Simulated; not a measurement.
**Run report: C$_{2}$H$_{6}$AlN, molecular dynamics (part 1 of 2)**

- system: C$_{2}$H$_{6}$AlN, SMILES C=[C](N)[AlH2]
- method: RKS revPBE-d4/6-31G*

The geometry comes from this level: PBE0-D4/def2-TZVP. Figures and captions count atoms from 1; the log counts them from 0 in places.

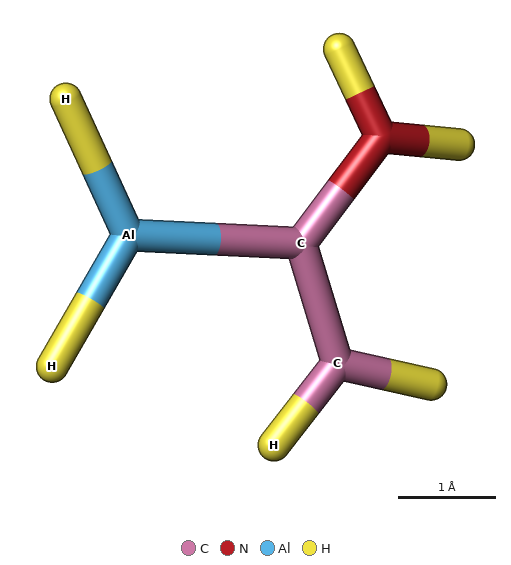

Fig. 1: The structure as given in the input (stick view, seen at a tilt). Sticks mark near contacts.

## Summary

- outcome: finished
- mean temperature over the second half: 252 K
- trajectory: 50 steps, 50 fs
- ensemble: nvt_nose_hoover
- temperature in the input: 500 K
- time step: 1 fs
- potential energy (last step): −10254.6759 eV
- mean-field energy (last step): −10254.1216 eV
- dispersion energy (last step): −0.5542 eV
- SCF solution under orbital rotations (last step): stable
- largest force (length of the vector) (last step): 3.438 eV/Å
- dipole moment (last step): 1.43 D
- hardware: 2 threads of Arm Neoverse V1, 23 GiB of memory available, shared host
- wall time: 70 s (CPU time 2.3 min)
- peak memory: 0.39 GiB

So short a trajectory is not equilibrated. The temperature stays far from the 500 K of the thermostat over the second half: the run isn't equilibrated.

## The input
```yaml
crystal:
  periodic: [false, false, false]
  atoms:
    - {symbol: C, position_ang: [-1.255569, -0.183631, -0.625165]}
    - {symbol: C, position_ang: [-0.023185, -0.247101, -0.083136]}
    - {symbol: N, position_ang: [0.793577, -1.352853, -0.200996]}
    - {symbol: Al, position_ang: [0.467856, 1.337820, 0.934597]}
    - {symbol: H, position_ang: [-1.676572, -0.984283, -1.233288]}
    - {symbol: H, position_ang: [-1.887719, 0.680107, -0.459680]}
    - {symbol: H, position_ang: [1.779304, -1.225303, -0.057077]}
    - {symbol: H, position_ang: [0.571661, -2.029387, -0.915908]}
    - {symbol: H, position_ang: [1.933183, 1.476779, 1.540572]}
    - {symbol: H, position_ang: [-0.619235, 2.476651, 1.102979]}
basis:
  gaussian: {orbitals: "6-31G*"}
hamiltonian: {xc: {name: revPBE}, dispersion: d4}
md: {timestep: 1 fs, n_steps: 50, ensemble: nvt_nose_hoover, temperature: 500, initial_velocities: maxwell_boltzmann, seed: 397}
```

Run as:
```bash
dft run in.yaml --threads 2 --pin off --events-out ev --progress --plain --max-ram 4352MiB
```

## What the program printed
```
Functional definition: revPBE
  name "revPBE"
  cite "Zhang & Yang, Phys. Rev. Lett. 80, 890 (1998) doi:10.1103/PhysRevLett.80.890"
  cite "Perdew, Burke & Ernzerhof, Phys. Rev. Lett. 77, 3865 (1996) doi:10.1103/PhysRevLett.77.3865"
  parameter kappa = 1.245
  parameter beta = 0.06672455060314922
  exchange = pbe_x(kappa = kappa, mu = beta*pi^2/3)
  correlation = pbe_c(beta = beta)
982 factors; their error is unknown
mean field evaluation 1: about -10245.5075 eV, gradient 6.1e1 eV
mean field evaluation 2: about -10204.6866 eV, gradient 1.2e2 eV
mean field evaluation 4: about -10254.3770 eV, gradient 5.8e0 eV
mean field evaluation 8: about -10254.4808 eV, gradient 1.9e-1 eV
mean field evaluation 16: about -10254.4261 eV, gradient 3.4e-4 eV
mean field -10254.42609505 eV, -376.8432082935 hartree, gradient 1.5e-5 eV, S^2 0.000000; 0 other end points of the search recorded, 0 dependent functions left out
the calculation of the forces begins
reference -10254.42614783 eV, -376.8432102331 hartree; 19, 19 occupied and 57, 57 virtual orbitals, 982 factors
md step     0: t =     0.00 fs  T =   500.0 K  F+E_penalty+E_count = -10254.99556264 eV  E_kin = 0.517040 eV  conserved = -10254.47852264 eV  (28 SCF iters)
these checks for a lower state are left out or cut short: starts, cluster_reference, orbital_swaps, neighbouring_geometries, increment
982 factors; their error is unknown
mean field -10254.33774470 eV, -376.8399614781 hartree, gradient 8.6e-6 eV, S^2 0.000000; 0 other end points of the search recorded, 0 dependent functions left out
the calculation of the forces begins
reference -10254.33779757 eV, -376.8399634209 hartree; 19, 19 occupied and 57, 57 virtual orbitals, 982 factors
md step     1: t =     1.00 fs  T =   423.7 K  F+E_penalty+E_count = -10254.90970682 eV  E_kin = 0.438113 eV  conserved = -10254.47159546 eV  (31 SCF iters, 3 dispersion substeps)
[... from here on the SCF iterations and repeated set-up lines of each step are left out, up to the last step ...]
md step     2: t =     2.00 fs  T =   357.1 K  F+E_penalty+E_count = -10254.83666088 eV  E_kin = 0.369293 eV  conserved = -10254.46738235 eV  (30 SCF iters, 3 dispersion substeps)
md step     3: t =     3.00 fs  T =   346.3 K  F+E_penalty+E_count = -10254.83205873 eV  E_kin = 0.358113 eV  conserved = -10254.47399246 eV  (31 SCF iters, 3 dispersion substeps)
md step     4: t =     4.00 fs  T =   324.3 K  F+E_penalty+E_count = -10254.81121671 eV  E_kin = 0.335357 eV  conserved = -10254.47595854 eV  (31 SCF iters, 3 dispersion substeps)
md step     5: t =     5.00 fs  T =   260.0 K  F+E_penalty+E_count = -10254.74005313 eV  E_kin = 0.268816 eV  conserved = -10254.47140286 eV  (31 SCF iters, 3 dispersion substeps)
md step     6: t =     6.00 fs  T =   205.7 K  F+E_penalty+E_count = -10254.68024810 eV  E_kin = 0.212733 eV  conserved = -10254.46775693 eV  (31 SCF iters, 3 dispersion substeps)
md step     7: t =     7.00 fs  T =   212.2 K  F+E_penalty+E_count = -10254.68724507 eV  E_kin = 0.219414 eV  conserved = -10254.46816645 eV  (31 SCF iters, 3 dispersion substeps)
md step     8: t =     8.00 fs  T =   273.5 K  F+E_penalty+E_count = -10254.75475273 eV  E_kin = 0.282861 eV  conserved = -10254.47236497 eV  (32 SCF iters, 3 dispersion substeps)
md step     9: t =     9.00 fs  T =   330.1 K  F+E_penalty+E_count = -10254.81803673 eV  E_kin = 0.341327 eV  conserved = -10254.47738236 eV  (31 SCF iters, 3 dispersion substeps)
md step    10: t =    10.00 fs  T =   320.8 K  F+E_penalty+E_count = -10254.80706666 eV  E_kin = 0.331688 eV  conserved = -10254.47629029 eV  (31 SCF iters, 3 dispersion substeps)
md step    11: t =    11.00 fs  T =   270.6 K  F+E_penalty+E_count = -10254.74702831 eV  E_kin = 0.279840 eV  conserved = -10254.46833859 eV  (31 SCF iters, 3 dispersion substeps)
md step    12: t =    12.00 fs  T =   267.7 K  F+E_penalty+E_count = -10254.74538257 eV  E_kin = 0.276840 eV  conserved = -10254.46993642 eV  (32 SCF iters, 3 dispersion substeps)
md step    13: t =    13.00 fs  T =   297.2 K  F+E_penalty+E_count = -10254.78262370 eV  E_kin = 0.307376 eV  conserved = -10254.47692360 eV  (32 SCF iters, 3 dispersion substeps)
md step    14: t =    14.00 fs  T =   278.7 K  F+E_penalty+E_count = -10254.76149969 eV  E_kin = 0.288240 eV  conserved = -10254.47524911 eV  (33 SCF iters, 3 dispersion substeps)
md step    15: t =    15.00 fs  T =   220.5 K  F+E_penalty+E_count = -10254.69570385 eV  E_kin = 0.227964 eV  conserved = -10254.47002315 eV  (32 SCF iters, 3 dispersion substeps)
md step    16: t =    16.00 fs  T =   188.4 K  F+E_penalty+E_count = -10254.65990481 eV  E_kin = 0.194830 eV  conserved = -10254.46762297 eV  (31 SCF iters, 3 dispersion substeps)
md step    17: t =    17.00 fs  T =   217.2 K  F+E_penalty+E_count = -10254.69132769 eV  E_kin = 0.224612 eV  conserved = -10254.46955356 eV  (49 SCF iters, 3 dispersion substeps)
md step    18: t =    18.00 fs  T =   279.1 K  F+E_penalty+E_count = -10254.75995676 eV  E_kin = 0.288611 eV  conserved = -10254.47456758 eV  (32 SCF iters, 3 dispersion substeps)
md step    19: t =    19.00 fs  T =   307.3 K  F+E_penalty+E_count = -10254.79159841 eV  E_kin = 0.317760 eV  conserved = -10254.47754108 eV  (32 SCF iters, 3 dispersion substeps)
md step    20: t =    20.00 fs  T =   275.1 K  F+E_penalty+E_count = -10254.75199666 eV  E_kin = 0.284514 eV  conserved = -10254.47168725 eV  (32 SCF iters, 3 dispersion substeps)
md step    21: t =    21.00 fs  T =   257.6 K  F+E_penalty+E_count = -10254.72820061 eV  E_kin = 0.266334 eV  conserved = -10254.46655631 eV  (32 SCF iters, 3 dispersion substeps)
md step    22: t =    22.00 fs  T =   308.2 K  F+E_penalty+E_count = -10254.78683826 eV  E_kin = 0.318661 eV  conserved = -10254.47341118 eV  (31 SCF iters, 3 dispersion substeps)
md step    23: t =    23.00 fs  T =   355.0 K  F+E_penalty+E_count = -10254.83805610 eV  E_kin = 0.367079 eV  conserved = -10254.47687632 eV  (32 SCF iters, 3 dispersion substeps)
md step    24: t =    24.00 fs  T =   344.6 K  F+E_penalty+E_count = -10254.82306108 eV  E_kin = 0.356328 eV  conserved = -10254.47335784 eV  (31 SCF iters, 3 dispersion substeps)
md step    25: t =    25.00 fs  T =   312.2 K  F+E_penalty+E_count = -10254.78523074 eV  E_kin = 0.322822 eV  conserved = -10254.46973642 eV  (31 SCF iters, 3 dispersion substeps)
md step    26: t =    26.00 fs  T =   307.6 K  F+E_penalty+E_count = -10254.77906691 eV  E_kin = 0.318059 eV  conserved = -10254.46902485 eV  (31 SCF iters, 3 dispersion substeps)
md step    27: t =    27.00 fs  T =   341.5 K  F+E_penalty+E_count = -10254.81596843 eV  E_kin = 0.353179 eV  conserved = -10254.47155603 eV  (32 SCF iters, 3 dispersion substeps)
md step    28: t =    28.00 fs  T =   377.5 K  F+E_penalty+E_count = -10254.85664229 eV  E_kin = 0.390394 eV  conserved = -10254.47586986 eV  (33 SCF iters, 3 dispersion substeps)
md step    29: t =    29.00 fs  T =   361.2 K  F+E_penalty+E_count = -10254.83966945 eV  E_kin = 0.373559 eV  conserved = -10254.47663328 eV  (33 SCF iters, 3 dispersion substeps)
md step    30: t =    30.00 fs  T =   294.3 K  F+E_penalty+E_count = -10254.76302800 eV  E_kin = 0.304280 eV  conserved = -10254.47009085 eV  (32 SCF iters, 3 dispersion substeps)
md step    31: t =    31.00 fs  T =   254.2 K  F+E_penalty+E_count = -10254.71896708 eV  E_kin = 0.262828 eV  conserved = -10254.46819345 eV  (31 SCF iters, 3 dispersion substeps)
md step    32: t =    32.00 fs  T =   262.8 K  F+E_penalty+E_count = -10254.73336733 eV  E_kin = 0.271762 eV  conserved = -10254.47435816 eV  (32 SCF iters, 3 dispersion substeps)
md step    33: t =    33.00 fs  T =   253.4 K  F+E_penalty+E_count = -10254.72374280 eV  E_kin = 0.262035 eV  conserved = -10254.47518467 eV  (32 SCF iters, 3 dispersion substeps)
md step    34: t =    34.00 fs  T =   204.6 K  F+E_penalty+E_count = -10254.66901645 eV  E_kin = 0.211590 eV  conserved = -10254.47157206 eV  (32 SCF iters, 3 dispersion substeps)
md step    35: t =    35.00 fs  T =   157.5 K  F+E_penalty+E_count = -10254.61728869 eV  E_kin = 0.162897 eV  conserved = -10254.46908905 eV  (32 SCF iters, 3 dispersion substeps)
md step    36: t =    36.00 fs  T =   147.8 K  F+E_penalty+E_count = -10254.60680671 eV  E_kin = 0.152836 eV  conserved = -10254.46915713 eV  (32 SCF iters, 3 dispersion substeps)
md step    37: t =    37.00 fs  T =   174.7 K  F+E_penalty+E_count = -10254.63656971 eV  E_kin = 0.180679 eV  conserved = -10254.47161838 eV  (32 SCF iters, 3 dispersion substeps)
md step    38: t =    38.00 fs  T =   202.2 K  F+E_penalty+E_count = -10254.66797673 eV  E_kin = 0.209127 eV  conserved = -10254.47523788 eV  (32 SCF iters, 3 dispersion substeps)
md step    39: t =    39.00 fs  T =   186.9 K  F+E_penalty+E_count = -10254.65116416 eV  E_kin = 0.193309 eV  conserved = -10254.47495096 eV  (32 SCF iters, 3 dispersion substeps)
md step    40: t =    40.00 fs  T =   145.9 K  F+E_penalty+E_count = -10254.60109878 eV  E_kin = 0.150885 eV  conserved = -10254.46793723 eV  (32 SCF iters, 3 dispersion substeps)
md step    41: t =    41.00 fs  T =   160.5 K  F+E_penalty+E_count = -10254.61543345 eV  E_kin = 0.165962 eV  conserved = -10254.46779869 eV  (32 SCF iters, 3 dispersion substeps)
md step    42: t =    42.00 fs  T =   230.4 K  F+E_penalty+E_count = -10254.69466581 eV  E_kin = 0.238250 eV  conserved = -10254.47554307 eV  (33 SCF iters, 3 dispersion substeps)
md step    43: t =    43.00 fs  T =   266.7 K  F+E_penalty+E_count = -10254.73172366 eV  E_kin = 0.275804 eV  conserved = -10254.47609377 eV  (32 SCF iters, 3 dispersion substeps)
md step    44: t =    44.00 fs  T =   249.0 K  F+E_penalty+E_count = -10254.70774048 eV  E_kin = 0.257496 eV  conserved = -10254.47153507 eV  (33 SCF iters, 3 dispersion substeps)
md step    45: t =    45.00 fs  T =   230.9 K  F+E_penalty+E_count = -10254.68500053 eV  E_kin = 0.238759 eV  conserved = -10254.46859833 eV  (33 SCF iters, 3 dispersion substeps)
md step    46: t =    46.00 fs  T =   254.0 K  F+E_penalty+E_count = -10254.70858439 eV  E_kin = 0.262666 eV  conserved = -10254.46938270 eV  (31 SCF iters, 3 dispersion substeps)
md step    47: t =    47.00 fs  T =   307.5 K  F+E_penalty+E_count = -10254.76656248 eV  E_kin = 0.318012 eV  conserved = -10254.47333089 eV  (31 SCF iters, 3 dispersion substeps)
md step    48: t =    48.00 fs  T =   336.1 K  F+E_penalty+E_count = -10254.79872459 eV  E_kin = 0.347587 eV  conserved = -10254.47745780 eV  (50 SCF iters, 3 dispersion substeps)
md step    49: t =    49.00 fs  T =   294.1 K  F+E_penalty+E_count = -10254.75085908 eV  E_kin = 0.304142 eV  conserved = -10254.47457117 eV  (32 SCF iters, 3 dispersion substeps)
these checks for a lower state are left out or cut short: starts, cluster_reference, orbital_swaps, neighbouring_geometries, increment
982 factors; their error is unknown
mean field evaluation 416: about -10254.1216 eV, gradient 1.3e-5 eV
mean field -10254.12158171 eV, -376.8320176346 hartree, gradient 1.3e-5 eV, S^2 0.000000; 0 other end points of the search recorded, 0 dependent functions left out
the calculation of the forces begins
reference -10254.12163521 eV, -376.8320196006 hartree; 19, 19 occupied and 57, 57 virtual orbitals, 982 factors
982 factors; their error is unknown
mean field -10254.12158171 eV, -376.8320176346 hartree, gradient 1.3e-5 eV, S^2 0.000000; 1 other end points of the search recorded, 0 dependent functions left out
the calculation of the forces begins
reference -10254.12163521 eV, -376.8320196006 hartree; 19, 19 occupied and 57, 57 virtual orbitals, 982 factors
md step    50: t =    50.00 fs  T =   231.4 K  F+E_penalty+E_count = -10254.67581244 eV  E_kin = 0.239331 eV  conserved = -10254.46564116 eV  (49 SCF iters, 3 dispersion substeps)
```

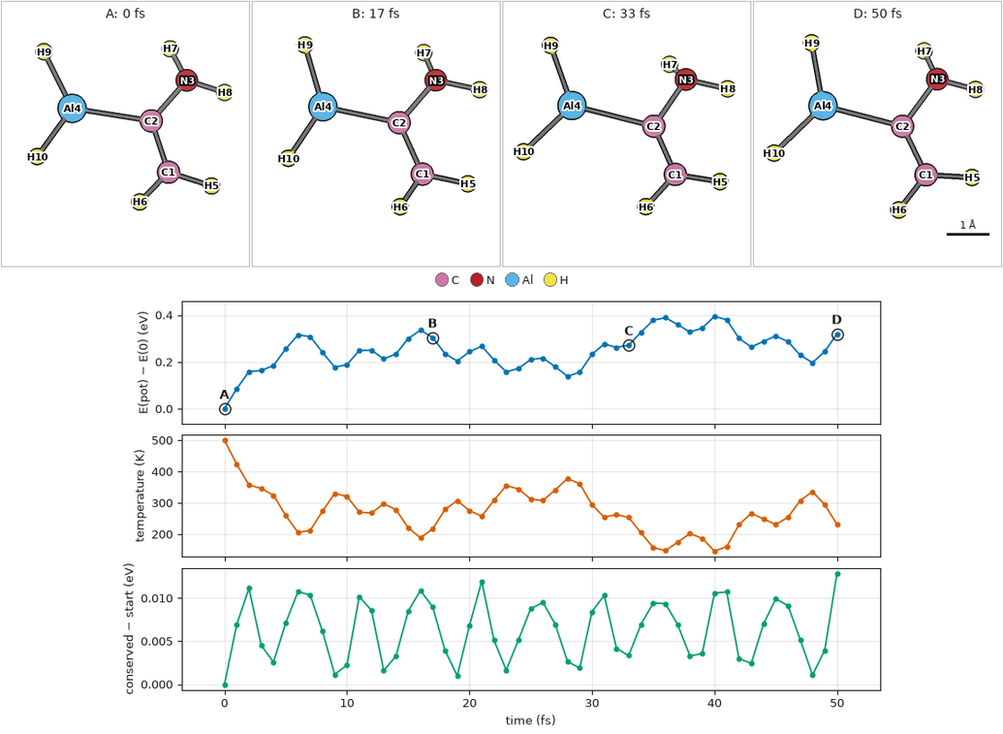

Fig. 2: Frames of the molecular dynamics (ball-and-stick, seen at a tilt) above the curves, on which the letters mark them. The trajectory kept here has 51 frames over 50 fs. The temperature starts at 500 K, ranges from 146 to 500 K and averages 252 K over the second half. The potential energy ends 0.320 eV above its first value. The conserved quantity stays within 0.013 eV. After an unweighted best fit of the last frame on the first, the root-mean-square displacement is 0.35 Å, and H9 has moved furthest (0.65 Å).

```
Total energy: -10254.67586594 eV, -376.8523872042 hartree
Atom 0 at    -1.361000    -0.296209    -0.655162 Å, force     0.311169    -0.292989     0.406651 eV/Å
Atom 1 at    -0.063012    -0.166199    -0.210533 Å, force     1.188712    -0.687202     0.225600 eV/Å
Atom 2 at     0.839807    -1.309889    -0.178436 Å, force    -1.218381     2.745984     1.672827 eV/Å
Atom 3 at     0.508861     1.347916     0.982842 Å, force    -0.957015     0.199090    -1.292098 eV/Å
Atom 4 at    -1.785343    -1.308175    -0.900597 Å, force     0.171071     0.805509    -0.149806 eV/Å
Atom 5 at    -2.025027     0.587034    -0.669318 Å, force     0.099758    -0.437750     0.057154 eV/Å
Atom 6 at     1.835433    -1.195949    -0.223703 Å, force     0.527060     0.567669     0.002499 eV/Å
Atom 7 at     0.544018    -2.036394    -0.737353 Å, force    -0.869621    -2.387493    -1.725230 eV/Å
Atom 8 at     1.646772     1.009102     1.960897 Å, force     0.687572    -0.140734     0.691419 eV/Å
Atom 9 at    -0.124368     2.849136     0.818239 Å, force     0.059674    -0.372083     0.110984 eV/Å
Dipole moment:     0.157835    -0.202277    -0.151064 e Å
```

## Trajectory as extended XYZ (Å, eV, eV/Å), 20 of the 51 frames kept, from step=0 to step=50
```
10
Properties=species:S:1:pos:R:3:forces:R:3 step=0 time_fs=0.0 energy=-10254.99556 temperature=500.0
C    -1.2556   -0.1836   -0.6252   -0.7685   0.1110  -0.3359
C    -0.0232   -0.2471   -0.0831    0.6909   0.2155   0.3930
N     0.7936   -1.3529   -0.2010   -0.0232  -0.2303   0.3574
Al    0.4679    1.3378    0.9346    0.0201   0.0231   0.0333
H    -1.6766   -0.9843   -1.2333   -0.1747  -0.2733  -0.2277
H    -1.8877    0.6801   -0.4597   -0.2756   0.2686   0.0392
H     1.7793   -1.2253   -0.0571    0.5525   0.0392   0.0357
H     0.5717   -2.0294   -0.9159   -0.0900  -0.3754  -0.4204
H     1.9332    1.4768    1.5406    0.2542   0.0318   0.1024
H    -0.6192    2.4767    1.1030   -0.1858   0.1897   0.0231
```
